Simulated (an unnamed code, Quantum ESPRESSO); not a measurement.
# AlP (F-43m): phonons by linear response, part 3 of 4

How does AlP (F-43m) vibrate, and is this structure a minimum?

Quantum ESPRESSO 7.5; DFT PBE, scalar-relativistic, plane waves, GBRV ultrasoft pseudopotentials.

So far, highest frequency (cm⁻¹): step 7 (interpolated phonon bands) 482. The relaxed cell has a = 5.505 Å (conventional setting).

The database entry behind the starting cell differs from later determinations by our own check (0.1 to 0.3 % short, probably kX units), so it need not match the best structure at ambient conditions.

## (10) Sum rules set otherwise: a sum rule for molecules or wires on a crystal

This rule also removes rotations, which suits molecules and not a crystal; it is tried to see the harm.

The input, dynmat.in:

```
 &input
    fildyn='x.dyn1',
    asr='zero-dim',
    lperm=.true.,
 /
```

Launch:

```
dynmat.x -in dynmat.in > dynmat.out
```

What it wrote:

```text
[banner, memory and clock lines left out]
Program DYNMAT v.7.5

     Reading Dynamical Matrix from file x.dyn1
     ...Force constants read
     ...epsilon and Z* read
     Acoustic Sum Rule: || Z*(ASR) - Z*(orig)|| =    4.514074E+00
     Acoustic Sum Rule: ||dyn(ASR) - dyn(orig)||=    5.628609E-01
     A direction for q was not specified:TO-LO splitting will be absent

     Polarizability (A^3 units)
     multiply by 0.289228 for Clausius-Mossotti correction
        24.474439   -0.000000    0.000000
        -0.000000   24.474439    0.000000
         0.000000    0.000000   24.474439

     IR activities are in (D/A)^2/amu units

# mode   [cm-1]    [THz]      IR
    1     -0.00   -0.0000    0.0000
    2     -0.00   -0.0000    0.0000
    3     -0.00   -0.0000    0.0000
    4      0.00    0.0000    0.0000
    5      0.00    0.0000    0.0000
    6    427.01   12.8013    8.1492

Electronic dielectric permittivity tensor (relative, adimensional)
         8.372450   -0.000000    0.000000
        -0.000000    8.372450    0.000000
         0.000000    0.000000    8.372450

 ... with zone-center polar mode contributions
         9.134127   -0.761678   -0.761678
        -0.761678    9.134127    0.761678
        -0.761678    0.761678    9.134127
```

The run ended normally, but on settings that are not sound.

The fault: a sum rule for molecules or wires on a crystal; 2 optical modes are projected out to zero frequency, as if they were rotations, and the static dielectric tensor is spoilt.

For a crystal the rule has to be 'simple' or 'crystal'.

Zone-centre frequencies as printed; negative means imaginary. Modes:

```
mode  frequency (cm⁻¹)
   1                 0
   2                 0
   3                 0
   4                 0
   5                 0
   6               427
```

## (11) Sum rules set otherwise (asr no)

Without the rule the raw error of the acoustic modes shows.

The input, dynmat.in:

```
 &input
    fildyn='x.dyn1',
    asr='no',
    lperm=.true.,
 /
```

Launch:

```
dynmat.x -in dynmat.in > dynmat.out
```

What it wrote:

```text
[banner, memory and clock lines left out]
Program DYNMAT v.7.5

     Reading Dynamical Matrix from file x.dyn1
     ...Force constants read
     ...epsilon and Z* read
     A direction for q was not specified:TO-LO splitting will be absent

     Polarizability (A^3 units)
     multiply by 0.289228 for Clausius-Mossotti correction
        24.474439   -0.000000    0.000000
        -0.000000   24.474439    0.000000
         0.000000    0.000000   24.474439

     IR activities are in (D/A)^2/amu units

# mode   [cm-1]    [THz]      IR
    1     -3.61   -0.1082    0.0007
    2     -3.61   -0.1082    0.0007
    3     -3.61   -0.1082    0.0007
    4    427.00   12.8012    8.1384
    5    427.00   12.8012    8.1384
    6    427.00   12.8012    8.1384

Electronic dielectric permittivity tensor (relative, adimensional)
         8.372450   -0.000000    0.000000
        -0.000000    8.372450    0.000000
         0.000000    0.000000    8.372450

 ... with zone-center polar mode contributions
        10.654467    0.000000    0.000000
         0.000000   10.654467    0.000000
         0.000000    0.000000   10.654467
```

This step gave:

* highest optical zone-centre mode (no LO-TO term): 427 cm⁻¹
* lowest optical zone-centre mode: 427 cm⁻¹
* mean static dielectric constant: 10.65

Zone-centre frequencies as printed; negative means imaginary. Modes:

```
mode  frequency (cm⁻¹)
   1             -3.61
   2             -3.61
   3             -3.61
   4               427
   5               427
   6               427
```

Against the first rule no mode moves by more than 3.7 cm⁻¹.

## (12) Modes along a direction of q (1 0 0)

A longitudinal polar mode sets up a macroscopic field that stiffens it; the term hangs on the direction from which q goes to zero.

The input, dynmat.in:

```
 &input
    fildyn='x.dyn1',
    asr='simple',
    q(1)=1.0,
    q(2)=0.0,
    q(3)=0.0,
 /
```

Launch:

```
dynmat.x -in dynmat.in > dynmat.out
```

What it wrote:

```text
[banner, memory and clock lines left out]
Program DYNMAT v.7.5

     Reading Dynamical Matrix from file x.dyn1
     ...Force constants read
     ...epsilon and Z* read

     Polarizability (A^3 units)
     multiply by 0.289228 for Clausius-Mossotti correction
        24.474439   -0.000000    0.000000
        -0.000000   24.474439    0.000000
         0.000000    0.000000   24.474439

     IR activities are in (D/A)^2/amu units

# mode   [cm-1]    [THz]      IR
    1     -0.00   -0.0000    0.0000
    2     -0.00   -0.0000    0.0000
    3     -0.00   -0.0000    0.0000
    4    427.02   12.8018    8.1492
    5    427.02   12.8018    8.1492
    6    481.78   14.4433    8.1492
```

Numbers from this step:

```
highest mode moved by the LO-TO term : 481.8 cm⁻¹
```

Zone-centre frequencies as printed; negative means imaginary. Modes:

```
mode  frequency (cm⁻¹)
   1                 0
   2                 0
   3                 0
   4               427
   5               427
   6             481.8
```

The field moves one mode, from 427 to 482 cm⁻¹; the others stay.

## (13) The dispersion under another sum rule (asr no)

The sum rule corrects the force constants themselves, so it can shift branches at any wavevector, low ones most.

The input, matdyn.in:

```
 &input
    asr='no',
    flfrc='x.fc',
    flfrq='x.freq',
    flvec='x.modes',
    q_in_band_form=.true.,
    q_in_cryst_coord=.true.,
 /
8
  0.0000000   0.0000000   0.0000000   8  ! GAMMA
  0.0000000   0.5000000   0.5000000   8  ! X
  0.0000000   0.6250000   0.3750000   1  ! U
 -0.3750000   0.3750000  -0.0000000   8  ! K
  0.0000000   0.0000000   0.0000000   8  ! GAMMA
  0.0000000   0.5000000  -0.0000000   8  ! L
 -0.2500000   0.5000000   0.2500000   8  ! W
  0.0000000   0.5000000   0.5000000   1  ! X
```

Launch:

```
matdyn.x -in matdyn.in > matdyn.out
```

What it wrote:

```text
[banner, memory and clock lines left out]
Program MATDYN v.7.5

 mass for atomic type   1 not given; uses mass from file x.fc
 mass for atomic type   2 not given; uses mass from file x.fc
```

Numbers from this step:

```yaml
lowest_frequency_on_the_path: -3.609 cm⁻¹
```

Matdyn.x, sum rule no. Phonon branches along the path, in cm⁻¹:

```
    point  branch 1  branch 2  branch 3  branch 4  branch 5  branch 6
        Γ        -4        -4        -4       427       427       482
        X       145       145       346       397       397       403
        U       146       191       322       363       398       418
jump to K       146       191       322       363       398       418
        Γ        -4        -4        -4       427       427       482
        L       108       108       334       390       413       413
        W       175       196       316       349       400       415
        X       145       145       346       397       397       403
```

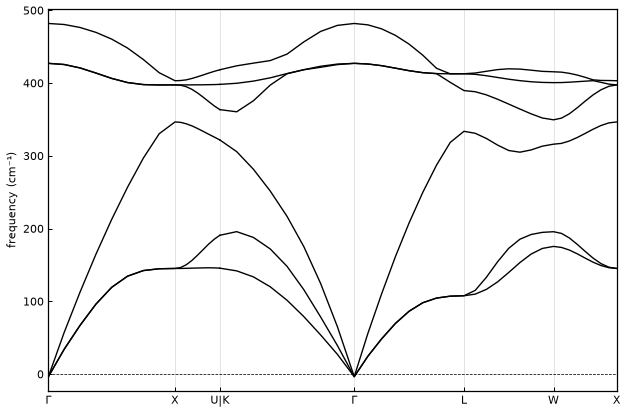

Phonon branches along the path.

At the labelled points the branches move by no more than 3.7 cm⁻¹.

(Part 3 of 4 ends here.)

[Host names and launcher messages were left out of these logs when they were recorded.]

[Logs are printed without paths, hosts, clocks, repeated set-up lines and the standing remarks that a program may print on its own settings, such as how far it seeks lower states.]

[Hosts, paths, dates, database ids (printed as entryN), source tags and the programs' standing remarks are cut or masked in the printed files.]
